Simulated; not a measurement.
# How the atoms sit in LaTe₂

LaTe₂ in the tetragonal space group P4/nmm, a = 4.566 Å and c = 9.280 Å. The picture shows the structure after relaxing cell and atoms with PBE.

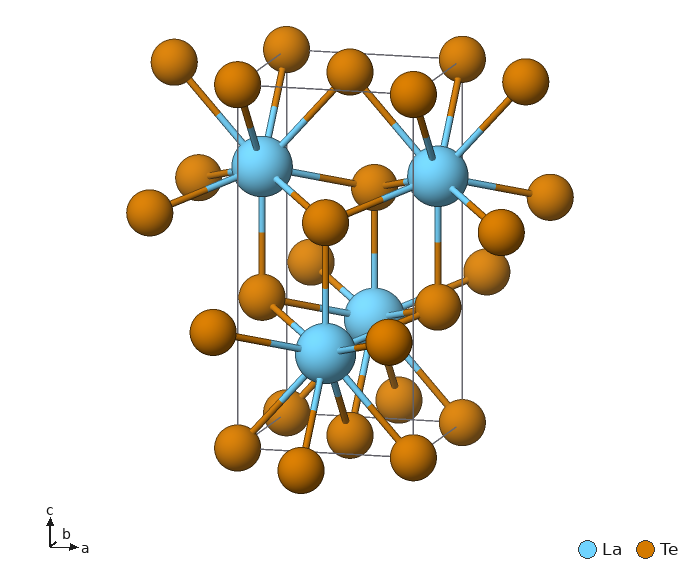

Thin lines mark the conventional cell. Atoms beyond the cell are drawn where they complete the neighbours of those inside.

Each La has nine Te neighbours, 3.34–3.41 Å away. The bonds link all atoms into one three-dimensional net.

With 2 formula units in a cell of 193.5 Å³ the density is 6.76 g/cm³.

Cost of the run (cell relaxation, PBE, LaTe2, 6 atoms, k-mesh 8×8×4, cutoff 420 eV): 23 s of wall time on 8 threads of Arm Neoverse V1, shared host.
